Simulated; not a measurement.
**GaN: varying the input**

Aim: change settings of a sound input for GaN at random, sound and unsound, see how each run ends, and step back from each failure until it runs.

Program: an electronic-structure code. Level of theory: DFT PBE, scalar-relativistic, plane waves, PAW for the reference; the trials change it, as their inputs show. These are calculated values, not measurements.

8 further runs of the same task are left out: 2 that didn't finish, 6 set aside as unsound or not needed.

## Step 1: The system as given

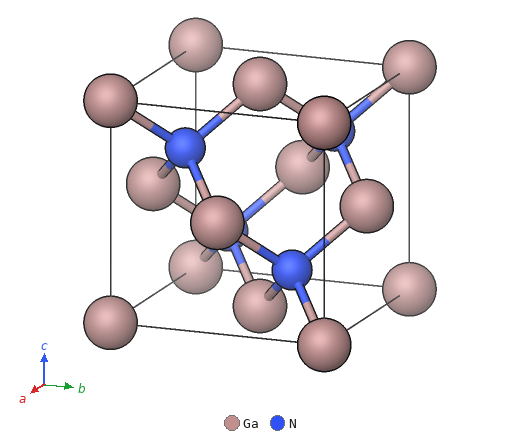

The starting structure, seen slightly off an axis (gallium pink, nitrogen blue). Atoms on the faces are drawn again on the opposite ones. The cell drawn here is the conventional one.

As a file:

```cif
data_structure
_symmetry_space_group_name_H-M 'P 1'
_symmetry_Int_Tables_number 1
_cell_length_a 3.1869
_cell_length_b 3.1869
_cell_length_c 3.1869
_cell_angle_alpha 60.000
_cell_angle_beta 60.000
_cell_angle_gamma 60.000
_cell_volume 22.89
loop_
_atom_site_label
_atom_site_type_symbol
_atom_site_fract_x
_atom_site_fract_y
_atom_site_fract_z
_atom_site_occupancy
Ga1 Ga 0.00000 0.00000 0.00000 1
N1 N 0.75000 0.75000 0.75000 1
```

Source of the structure: the Materials Project (structure only). It is taken as it stands there.

## Step 2: The reference input

File input.yaml:

```yaml
crystal:
  lattice:
    - [0.0, 2.2535006075, 2.2535006075]
    - [2.2535006075, 0.0, 2.2535006075]
    - [2.2535006075, 2.2535006075, 0.0]
  atoms:
    - { symbol: Ga, position: [0.0, 0.0, 0.0] }
    - { symbol: "N", position: [0.75, 0.75, 0.75] }
basis:
  ecutwfc: 420
kpoints:
  mp_grid: { grid: [6, 6, 6] }
hamiltonian:
  xc: pbe
scf:
  occupations: { method: gaussian, width: 0.1 }
output:
  forces: true
  stress: true
  eigenvalues: true
```

Its results, from an earlier run: -2083.9468 eV/atom at zero smearing, pressure 4.99 GPa, largest force 0.000 eV/Å, gap on the mesh 1.71 eV, in 6 SCF cycles and 2.1 s.

These settings were drawn at random to show what each does; none of the numbers is a converged property of the crystal. Energies are extrapolated to zero smearing. Many trials also carry a cap on SCF cycles, which stays when other changes are undone.

## Step 3: Trial 1

File input.yaml:

```yaml
crystal:
  lattice:
    - [0.0, 2.2519972711, 2.2519972711]
    - [2.2519972711, 0.0, 2.2519972711]
    - [2.2519972711, 2.2519972711, 0.0]
  atoms:
    - { symbol: Ga, position: [0.0, 0.0, 0.0] }
    - { symbol: "N", position: [0.75, 0.75, 0.75] }
basis:
  ecutwfc: 650
kpoints:
  mp_grid: { kspacing: 0.76 }
hamiltonian:
  xc: pbe
scf:
  occupations: { method: cold, width: 0.026 }
  mixing: { algorithm: msr1, ndim: 4, preconditioner: kerker }
  initial_density: { chi_scale: 0, normalization: atom }
  algorithm: direct_min
  max_iter: 94
output:
  forces: true
  stress: true
  eigenvalues: false
```

Run with:

```sh
$ dft run input.yaml --threads 1 --pin off --max-ram 1331MiB --backend cpu --events-out ev --progress --plain --runs-dir out
```

The program printed (excerpt; [...] marks lines left out):

```text
settings of this run that can trade accuracy for cost: output.eigenvalues: false. Do not mix this run's numbers with those of runs without the same settings; the input reference describes each key
Warning: RAYON_NUM_THREADS=1 ignored (pool sized by the plan → 1); use --threads N
[...]
Pseudopotentials: kind: paw
Pseudopotential: Ga, paw, valence charge 13, recommended cutoff 420 eV (normal), Ga.paw
Pseudopotential: N, paw, valence charge 5, recommended cutoff 420 eV (normal), N.paw
Functional definition: PBE
[...]
Crystal: 2 atoms, lattice volume = 22.842 Å³
Basis set: ecut = 650 eV, 869 PW (Γ), exchange–correlation on 54×54×54 points (8 copies of the dense FFT grid, shifted against one another)
Bands: 13, of which v1, the nominal top of the filled ones, is band 9 counted from 1 (8 counted from 0)
Symmetry: 24 space group operations
Space group: F-43m (ITA 216), of the structure as read, at distance tolerance 2.8e-5 Å
k-points: 8 of 64 (time reversal used)
[...]
SCF iter   1: F=—  HF=-4169.791534 eV  |F-HF|=—  |Δ(HF+E_count)|=         —  Δρ=1.63e-1  dr2=7.06e0  ethr=3.93e-2  ⟨swp⟩=2.0  Hψ=493  notcnv=2
[...]
iteration 8: the input's own smearing fills from here on; a Gaussian of 0.026 eV has filled iterations ahead of it
[...]
SCF iter   9: F=-4167.840871 eV  HF=-4167.840871 eV  |F-HF|=3.64e-12  |Δ(HF+E_count)|=  5.09e-11  S|Δr|=    0.00e0  Δρ=3.78e-7  dr2=1.04e-11  ethr=1.00e-12  ⟨swp⟩=4.0  Hψ=234  notcnv=0
[...]
SCF converged after 9 iterations
Stability not checked: this state was not tested for a lower state beside it, because cold or Methfessel-Paxton smearing, or corrected tetrahedra, fill the levels in a way that the test cannot read (fill_not_monotonic; see scf.lower_state_search)
Free energy (F): -4167.840871 eV
[...]
E sigma→0 (E₀):  -4167.840871 eV
Fermi energy:    10.600958 eV
Step filling:    the computed levels leave a gap of 1.7121 eV = 65.9 smearing widths at the electron count; against every level under it full and every level over it empty, smearing changes F+E_penalty+E_count by +0.00e0 meV and its σ→0 estimate by +0.00e0 meV
[...]
--- Forces (eV/Å), atoms counted from 1 ---
  atom   1  Ga    -0.00000000     0.00000000     0.00000000
  atom   2  N      0.00000000     0.00000000    -0.00000000
[...]
--- Stress (GPa, compression-positive) ---
        5.328057      -0.000000      -0.000000
        0.000000       5.328057       0.000000
       -0.000000       0.000000       5.328057
  P = ⅓ Tr σ = 5.3281 GPa (53.281 kbar)
settings of this run that can trade accuracy for cost: output.eigenvalues: false. Do not mix this run's numbers with those of runs without the same settings; the input reference describes each key
```

Run time: 4.2 s. Hardware: 1 thread of an x86-64 CPU, shared host; peak memory 0.28 GiB.

The run converges in 9 SCF iterations on 8 irreducible k-points: energy 26.4 meV per atom above the reference, pressure 5.33 GPa.

## Step 4: Trial 2

File input.yaml:

```yaml
crystal:
  lattice:
    - [0.0, 2.283155332, 2.283155332]
    - [2.283155332, 0.0, 2.283155332]
    - [2.283155332, 2.283155332, 0.0]
  atoms:
    - { symbol: Ga, position: [0.0, 0.0, 0.0] }
    - { symbol: "N", position: [0.75, 0.75, 0.75] }
basis:
  ecutwfc: 420
kpoints:
  mp_grid: { kspacing: 0.78 }
hamiltonian:
  xc: pbe
scf:
  occupations: { method: gaussian, width: 0.1 }
output:
  forces: true
  stress: true
  eigenvalues: true
```

Run with:

```sh
$ dft run input.yaml --threads 1 --pin off --max-ram 1331MiB --backend cpu --events-out ev --progress --plain --runs-dir out
```

The program printed (excerpt; [...] marks lines left out):

```text
[...]
SCF converged after 6 iterations
Free energy (F): -4167.842256 eV
[...]
E sigma→0 (E₀):  -4167.842256 eV
Fermi energy:    9.841174 eV
[...]
--- Forces (eV/Å), atoms counted from 1 ---
  atom   1  Ga    -0.00000000     0.00000000    -0.00000000
  atom   2  N      0.00000000    -0.00000000     0.00000000
[...]
--- Stress (GPa, compression-positive) ---
       -2.081307       0.000000      -0.000000
        0.000000      -2.081307       0.000000
       -0.000000       0.000000      -2.081307
  P = ⅓ Tr σ = -2.0813 GPa (-20.813 kbar)
--- Band table (eV; the first three rows and the last of 8) ---
  k-point 0: bands = ["-6.5039", "-4.3936", "-4.3936", "-4.3936", "-4.1157", "-4.1157", "9.1149", "9.1149", "9.1149", "10.5600", "19.1356", "19.1356", "19.1356"]
[...]
```

It took 1.9 s on 1 thread of an x86-64 CPU, shared host; peak memory 0.28 GiB.

The run converges in 6 SCF iterations on 8 irreducible k-points: energy 25.7 meV per atom above the reference, pressure -2.08 GPa, gap between the k-points 1.45 eV.

## Step 5: Trial 3

input.yaml: that of step 2 with these lines changed.

```diff
@@ -9,5 +9,5 @@
 basis:
-  ecutwfc: 420
+  ecutwfc: 540
 kpoints:
-  mp_grid: { grid: [6, 6, 6] }
+  mp_grid: { grid: [4, 1, 2] }
 hamiltonian:
@@ -16,2 +16,4 @@
   occupations: { method: gaussian, width: 0.1 }
+  n_extra_bands: 12
+  max_iter: 40
 output:
@@ -20 +22,5 @@
   eigenvalues: true
+relax:
+  adjacent_minimum: "off"
+  f_tol: 0.006
+  max_steps: 5
```

Run with:

```sh
$ dft run input.yaml --threads 1 --pin off --max-ram 1331MiB --backend cpu --events-out ev --progress --plain --runs-dir out
```

The program printed:

```text
Warning: crystal.symmetry: narrowed to the stabiliser of the k-point mesh — unitary ops 24 → 2; excluded 22 operations that carry a point of the 4×1×2 mesh (shift [0, 0, 0]) off the mesh (the run samples exactly the mesh kpoints.mp_grid names, as under crystal.symmetry.detect: false, and its converged state has the mesh's symmetry, not the crystal's; ε∞, the Born charges and the force constants of a linear response (`dielectric:` by the response, `phonons.method: dfpt`) are averaged over those of the crystal's operations that the state keeps within a tolerance, where `mesh_tensors`, `unaveraged_element` or `gamma_mean_max_change_ev_ang2` stands beside them; a row that `dielectric.field_direction` solves alone is averaged likewise, with nothing beside; a Γ-centred mesh of equal divisions is mapped onto itself by every operation and keeps the whole group, as does a half-shifted one under kpoints.further_shifts: images)
Warning: output.stress: scf.convergence.dr2_threshold = 3.6e-8 eV (the default of a walk held to its f_tol) is looser than the 2e-10 eV advised for a printed stress (1e-10 eV for each atom of the cell: 2). What an SCF threshold leaves in a stress goes as its square root, and in the free energy as the threshold itself, and one threshold admits the most on a small cell: of the crystals measured, under no hybrid functional and no lock of the moments, on runs that ended without the residual-converged pass, on stresses that held no estimate of that error, the worst erred by over 100 MPa in a component at 1e-7 eV an atom and by under 5 at 1e-10. Every solve of this run answers to scf.convergence.dr2_threshold, and the tensor of one is reported: a single SCF on the reported geometry and on this run's grids (its basis.xc_grid and basis.ecutrho_ratio typed), with scf.convergence.dr2_threshold at 2e-10 eV or tighter, prints it and tightens no other solve. Else set scf.convergence.dr2_threshold to 2e-10 eV or tighter. The threshold is an SCF's pass mark: one that does not reach it within its budget of iterations ends unconverged, or closes short of it on a stop that the run arms, and scf.convergence.dr2_threshold's page says what that costs each kind of run
Warning: RAYON_NUM_THREADS=1 ignored (pool sized by the plan → 1); use --threads N
The last accepted step is kept in <dir> (removed where the run ends without a failure and the disk answers)
scf.n_extra_bands = 12 over 9 filled bands (N_el = 18.0): the run solves 21 bands
Engine: dft, x86_64-unknown-linux-gnu
Pseudopotentials: kind: paw
Pseudopotential: Ga, paw, valence charge 13, recommended cutoff 420 eV (normal), Ga.paw
Pseudopotential: N, paw, valence charge 5, recommended cutoff 420 eV (normal), N.paw
Functional definition: PBE
  parameter kappa = 0.804
  parameter beta = 0.06672455060314922
  exchange = pbe_x(kappa = kappa, mu = beta*pi^2/3)
  correlation = pbe_c(beta = beta)
Crystal: 2 atoms, lattice volume = 22.888 Å³
Basis set: ecut = 540 eV, 645 PW (Γ), exchange–correlation on 50×50×50 points (8 copies of the dense FFT grid, shifted against one another)
Bands: 21, of which v1, the nominal top of the filled ones, is band 9 counted from 1 (8 counted from 0)
Symmetry: 2 space group operations
k-points: 6 of 8 (time reversal used)
Non-local potential: Ga, projectors of the file, l = 0: 2, l = 1: 2, l = 2: 3, l = 3: 1
Non-local potential: N, projectors of the file, l = 0: 2, l = 1: 2, l = 2: 1
PAW form: soft (Blöchl's): semilocal exchange-correlation on the pseudo side does not see the compensation charge
PAW one-centre angular grid: Ga, 590 points (default); XC on 64 Gauss nodes
PAW one-centre angular grid: N, 110 points (default); XC on 64 Gauss nodes
Initial density: superposition of atomic densities (neutral atoms: chi_scale 0, normalization atom), corrected by the library's trained network
Initial wavefunctions: pseudopotential atomic-orbital guess
Functional: x = pbe(κ = 0.804, μ = 0.2195149727645171), c = pbe(β = 0.06672455060314922)
SCF iter   1: F=—  HF=-4165.041376 eV  |F-HF|=—  |Δ(HF+E_count)|=         —  Δρ=6.14e-2  dr2=5.97e-1  ethr=1.77e-3  ⟨swp⟩=4.7  Hψ=586  notcnv=0  defer=13
preconditioner: auto → none  [insulator: Δε(μ)=1.716 eV  Ē_g=28.389 eV  σ=0.100 eV  W_gap=1.00  n_scr=8 (ndim 8)  ℏωp=32.9 eV  f_vac=0.001  D(μ)=0.00/eV (n_scr^D=0)  ε∞_Penn≈2.3]
SCF iter   2: F=—  HF=-4164.902603 eV  |F-HF|=—  |Δ(HF+E_count)|=   1.39e-1  Δρ=2.54e-2  dr2=8.98e-2  ethr=1.77e-3  ⟨swp⟩=2.0  Hψ=203  notcnv=0  defer=43
SCF iter   3: F=—  HF=-4164.890088 eV  |F-HF|=—  |Δ(HF+E_count)|=   1.25e-2  Δρ=2.94e-3  dr2=9.25e-4  ethr=4.99e-4  ⟨swp⟩=2.3  Hψ=139  notcnv=0  defer=43
SCF iter   4: F=—  HF=-4164.890736 eV  |F-HF|=—  |Δ(HF+E_count)|=   6.48e-4  Δρ=1.04e-3  dr2=1.32e-4  ethr=5.14e-6  ⟨swp⟩=2.0  Hψ=135  notcnv=0  defer=43
SCF iter   5: F=—  HF=-4164.890657 eV  |F-HF|=—  |Δ(HF+E_count)|=   7.93e-5  Δρ=1.97e-4  dr2=4.04e-6  ethr=7.35e-7  ⟨swp⟩=2.0  Hψ=136  notcnv=0  defer=43
SCF iter   6: F=-4164.890658 eV  HF=-4164.890657 eV  |F-HF|=3.04e-7  |Δ(HF+E_count)|=   3.22e-7  Δρ=7.10e-5  dr2=3.98e-7  ethr=5.00e-9  ⟨swp⟩=9.0  Hψ=722  notcnv=0
SCF 1 converged in 6 iterations: F = -4164.890658 eV  dr2 = 3.98e-7
relax step   1: F+E_penalty+E_count = -4164.89065761 eV  Δ(F+E_penalty+E_count) = +0.000e0 eV  max|allowed force component| = 1.057e0 eV/Å  Δτ_max = 0.0000 Å  (6 SCF iters, dr2 threshold 9.00e-7 eV, accepted)
Initial density: handed on by an earlier stage of this run
Initial wavefunctions: those handed on with the density
iter 1 solved again at ethr=1.24e-5 eV; its pass at ethr=3.10e-3 eV (dr2=2.23e-3 eV) is discarded
SCF iter   1: F=—  HF=-4164.916674 eV  |F-HF|=—  |Δ(HF+E_count)|=         —  Δρ=4.50e-3  dr2=2.23e-3  ethr=1.24e-5  ⟨swp⟩=1.0  Hψ=443  notcnv=0  defer=42
preconditioner: auto → none  [insulator: Δε(μ)=1.255 eV  Ē_g=28.382 eV  σ=0.100 eV  W_gap=1.00  n_scr=8 (ndim 8)  ℏωp=32.9 eV  f_vac=0.017  D(μ)=0.00/eV (n_scr^D=0)  ε∞_Penn≈2.3]
SCF iter   2: F=—  HF=-4164.915969 eV  |F-HF|=—  |Δ(HF+E_count)|=   7.05e-4  Δρ=1.61e-3  dr2=1.54e-4  ethr=1.24e-5  ⟨swp⟩=3.0  Hψ=133  notcnv=0  defer=42
SCF iter   3: F=—  HF=-4164.915985 eV  |F-HF|=—  |Δ(HF+E_count)|=   1.60e-5  Δρ=4.92e-4  dr2=1.62e-5  ethr=3.88e-7  ⟨swp⟩=8.7  Hψ=801  notcnv=0
SCF iter   4: F=—  HF=-4164.915996 eV  |F-HF|=—  |Δ(HF+E_count)|=   1.06e-5  Δρ=1.58e-4  dr2=4.61e-6  ethr=8.99e-8  ⟨swp⟩=6.2  Hψ=584  notcnv=0
SCF iter   5: F=-4164.915994 eV  HF=-4164.915994 eV  |F-HF|=7.11e-8  |Δ(HF+E_count)|=   1.31e-6  Δρ=4.37e-5  dr2=2.45e-7  ethr=2.56e-8  ⟨swp⟩=6.0  Hψ=548  notcnv=0
SCF 2 converged in 5 iterations: F = -4164.915994 eV  dr2 = 2.45e-7
relax step   2: F+E_penalty+E_count = -4164.91599413 eV  Δ(F+E_penalty+E_count) = -2.534e-2 eV  max|allowed force component| = 8.129e-1 eV/Å  Δτ_max = 0.0134 Å  (5 SCF iters, dr2 threshold 6.99e-5 eV, accepted)
SCF iter   1: F=—  HF=-4164.957255 eV  |F-HF|=—  |Δ(HF+E_count)|=         —  Δρ=1.46e-2  dr2=2.34e-2  ethr=1.36e-3  ⟨swp⟩=4.2  Hψ=439  notcnv=0  defer=36
preconditioner: auto → none  [insulator: Δε(μ)=1.129 eV  Ē_g=28.397 eV  σ=0.100 eV  W_gap=1.00  n_scr=8 (ndim 8)  ℏωp=32.9 eV  f_vac=0.019  D(μ)=0.00/eV (n_scr^D=0)  ε∞_Penn≈2.3]
SCF iter   2: F=—  HF=-4164.950171 eV  |F-HF|=—  |Δ(HF+E_count)|=   7.08e-3  Δρ=5.31e-3  dr2=1.69e-3  ethr=1.30e-4  ⟨swp⟩=3.0  Hψ=241  notcnv=0  defer=37
SCF iter   3: F=—  HF=-4164.950384 eV  |F-HF|=—  |Δ(HF+E_count)|=   2.13e-4  Δρ=1.65e-3  dr2=2.02e-4  ethr=9.40e-6  ⟨swp⟩=2.3  Hψ=149  notcnv=0  defer=37
SCF iter   4: F=—  HF=-4164.950493 eV  |F-HF|=—  |Δ(HF+E_count)|=   1.09e-4  Δρ=5.81e-4  dr2=6.23e-5  ethr=1.12e-6  ⟨swp⟩=2.0  Hψ=132  notcnv=0  defer=37
SCF iter   5: F=—  HF=-4164.950477 eV  |F-HF|=—  |Δ(HF+E_count)|=   1.55e-5  Δρ=1.38e-4  dr2=2.14e-6  ethr=2.29e-7  ⟨swp⟩=9.7  Hψ=730  notcnv=0
SCF iter   6: F=-4164.950478 eV  HF=-4164.950478 eV  |F-HF|=1.75e-8  |Δ(HF+E_count)|=   6.11e-7  Δρ=2.75e-5  dr2=5.51e-8  ethr=1.19e-8  ⟨swp⟩=5.0  Hψ=496  notcnv=0
SCF 3 converged in 6 iterations: F = -4164.950478 eV  dr2 = 5.51e-8
relax step   3: F+E_penalty+E_count = -4164.95047802 eV  Δ(F+E_penalty+E_count) = -3.448e-2 eV  max|allowed force component| = 5.096e-2 eV/Å  Δτ_max = 0.0444 Å  (6 SCF iters, dr2 threshold 4.13e-5 eV, accepted)
SCF iter   1: F=—  HF=-4164.950710 eV  |F-HF|=—  |Δ(HF+E_count)|=         —  Δρ=1.13e-3  dr2=1.40e-4  ethr=6.52e-6  ⟨swp⟩=2.0  Hψ=287  notcnv=0  defer=41
preconditioner: auto → none  [insulator: Δε(μ)=1.120 eV  Ē_g=28.410 eV  σ=0.100 eV  W_gap=1.00  n_scr=8 (ndim 8)  ℏωp=32.9 eV  f_vac=0.019  D(μ)=0.00/eV (n_scr^D=0)  ε∞_Penn≈2.3]
SCF iter   2: F=—  HF=-4164.950648 eV  |F-HF|=—  |Δ(HF+E_count)|=   6.25e-5  Δρ=3.62e-4  dr2=7.40e-6  ethr=7.80e-7  ⟨swp⟩=1.8  Hψ=209  notcnv=0  defer=41
SCF iter   3: F=—  HF=-4164.950649 eV  |F-HF|=—  |Δ(HF+E_count)|=   1.11e-6  Δρ=1.22e-4  dr2=9.47e-7  ethr=4.11e-8  ⟨swp⟩=2.8  Hψ=145  notcnv=0  defer=41
SCF iter   4: F=—  HF=-4164.950650 eV  |F-HF|=—  |Δ(HF+E_count)|=   6.18e-7  Δρ=4.35e-5  dr2=3.48e-7  ethr=9.02e-10  ⟨swp⟩=8.7  Hψ=656  notcnv=0
SCF iter   5: F=-4164.950649 eV  HF=-4164.950649 eV  |F-HF|=9.23e-10  |Δ(HF+E_count)|=   9.31e-8  Δρ=8.85e-6  dr2=8.13e-9  ethr=9.02e-10  ⟨swp⟩=5.0  Hψ=498  notcnv=0
SCF 4 converged in 5 iterations: F = -4164.950649 eV  dr2 = 8.13e-9
relax step   4: F+E_penalty+E_count = -4164.95064943 eV  Δ(F+E_penalty+E_count) = -1.714e-4 eV  max|allowed force component| = 1.540e-2 eV/Å  Δτ_max = 0.0031 Å  (5 SCF iters, dr2 threshold 1.62e-7 eV, accepted)
SCF iter   1: F=—  HF=-4164.950661 eV  |F-HF|=—  |Δ(HF+E_count)|=         —  Δρ=2.55e-4  dr2=7.96e-6  ethr=4.42e-7  ⟨swp⟩=2.2  Hψ=266  notcnv=0  defer=3
preconditioner: auto → none  [insulator: Δε(μ)=1.121 eV  Ē_g=28.409 eV  σ=0.100 eV  W_gap=1.00  n_scr=8 (ndim 8)  ℏωp=32.9 eV  f_vac=0.019  D(μ)=0.00/eV (n_scr^D=0)  ε∞_Penn≈2.3]
SCF iter   2: F=—  HF=-4164.950664 eV  |F-HF|=—  |Δ(HF+E_count)|=   2.28e-6  Δρ=7.92e-5  dr2=3.84e-7  ethr=4.42e-8  ⟨swp⟩=2.0  Hψ=213  notcnv=0  defer=3
SCF iter   3: F=—  HF=-4164.950664 eV  |F-HF|=—  |Δ(HF+E_count)|=   6.89e-8  Δρ=2.57e-5  dr2=3.93e-8  ethr=2.00e-10  ⟨swp⟩=8.0  Hψ=598  notcnv=0
SCF iter   4: F=-4164.950664 eV  HF=-4164.950664 eV  |F-HF|=1.50e-8  |Δ(HF+E_count)|=   3.86e-8  Δρ=9.15e-6  dr2=1.65e-8  ethr=2.00e-10  ⟨swp⟩=5.0  Hψ=479  notcnv=0
SCF 5 converged in 4 iterations: F = -4164.950664 eV  dr2 = 1.65e-8
relax step   5: F+E_penalty+E_count = -4164.95066366 eV  Δ(F+E_penalty+E_count) = -1.423e-5 eV  max|allowed force component| = 1.815e-3 eV/Å  Δτ_max = 0.0007 Å  (4 SCF iters, accepted)
SCF converged after 4 iterations
Free energy (F): -4164.950664 eV
Harris-Foulkes:  -4164.950664 eV  (|F-HF|=1.50e-8)
Internal energy: -4164.950664 eV  (E = F + TS)
E sigma→0 (E₀):  -4164.950664 eV
Fermi energy:    11.230161 eV
--- Per-component energies (eV) ---
  E_band       = 0.373943
  E_kinetic    = 253.005547
  E_local      = -1958.481072  (includes V_loc(G=0)·N_el)
  E_nonlocal   = 475.709596
  E_hartree    = 902.764253
  E_xc         = -128.479024
  E_vxc        = -133.763309  (∫ρ·V_xc dr)
  E_paw        = -2123.073176  (= ΣΔE_a)
  E_vpaw       = -441.626262  (= ΣTr[D̂ρ^β])
  E_aug_tail   = 0.000008  (compensation charges beyond the density's cutoff)
  E_ewald      = -1586.396795
  E_smearing   = -0.000000  (= −TS)
  E_closure    = 0.000000  (closes the sum)
  Σ components = -4164.950664   (vs F -4164.950664, Δ=0.00e0)
--- Forces (eV/Å), atoms counted from 1 ---
  atom   1  Ga     0.00151260     0.00184566    -0.00151260
  atom   2  N     -0.00147345    -0.00178361     0.00147345
  max |Σ_I F_I| component: 6.21e-5 eV/Å
--- Stress (GPa, compression-positive) ---
       15.245908       0.553281       2.107320
        0.553268      22.669616      -0.553268
        2.107320      -0.553281      15.245908
  P = ⅓ Tr σ = 17.7205 GPa (177.205 kbar)
--- Band table (eV; the first three rows and the last of 6) ---
  k-point 0: bands = ["-5.8046", "-4.0072", "-3.9292", "-3.8937", "-3.7030", "-3.6285", "10.0634", "10.3727", "10.6698", "11.7905", "19.8516", "20.1104", "20.2325", "27.3722", "28.1559", "28.5046", "28.8376", "29.4297", "29.5605", "32.3289", "42.6736"]
  k-point 1: bands = ["-5.0862", "-3.8783", "-3.8609", "-3.6318", "-3.5825", "-2.0073", "2.7263", "9.0424", "9.6917", "14.6429", "18.8781", "19.6445", "20.7930", "25.4228", "29.0418", "29.4743", "33.1451", "34.1295", "34.1494", "41.8128", "42.4284"]
  k-point 2: bands = ["-5.3067", "-3.8817", "-3.8681", "-3.6950", "-3.6319", "-3.4893", "6.0592", "9.6569", "10.1178", "14.1333", "18.8100", "20.2249", "21.0204", "25.7992", "26.3100", "26.4205", "32.5971", "35.1791", "35.4058", "38.2121", "40.2428"]
  k-point 5: bands = ["-5.0168", "-3.9145", "-3.7199", "-3.6517", "-3.5535", "-1.4411", "3.8322", "7.2977", "7.6902", "13.1056", "16.6189", "21.8876", "23.7693", "24.2611", "31.6795", "34.4067", "35.1603", "35.4717", "37.3439", "41.8668", "42.0866"]
--- Relaxed structure (5 steps of the walk, 5 accepted, 0 SCFs on fresh bases) ---
  F+E_penalty+E_count = -4164.95066366 eV   max|allowed force component| = 1.815e-3 eV/Å
  atoms:
    - { symbol: Ga, position: [0.013659862124929105, -0.0121919750760221, 0.010724088027115096] }
    - { symbol: N, position: [0.736340137875071, 0.7621919750760221, 0.7392759119728848] }
```

It took 7.8 s on 1 thread of an x86-64 CPU, shared host; peak memory 0.3 GiB.

The steps of the relaxation:

| step | energy from step 1 (eV/cell) | largest force component (eV/Å) |
| --- | --- | --- |
| 1 | 0.0000 | 1.0573 |
| 2 | -0.0253 | 0.8129 |
| 3 | -0.0598 | 0.0510 |
| 4 | -0.0600 | 0.0154 |
| 5 | -0.0600 | 0.0018 |

Step 1 is the start.

The relaxation ends after 5 steps and 26 SCF iterations, 30.0 meV per atom under its start, at 11.44 Å³/atom: energy 1.47 eV per atom above the reference, pressure 17.72 GPa, largest force 0.003 eV/Å, gap between the k-points 1.12 eV. It warns that the mesh lowers the symmetry.

[end of part 1 of 2]
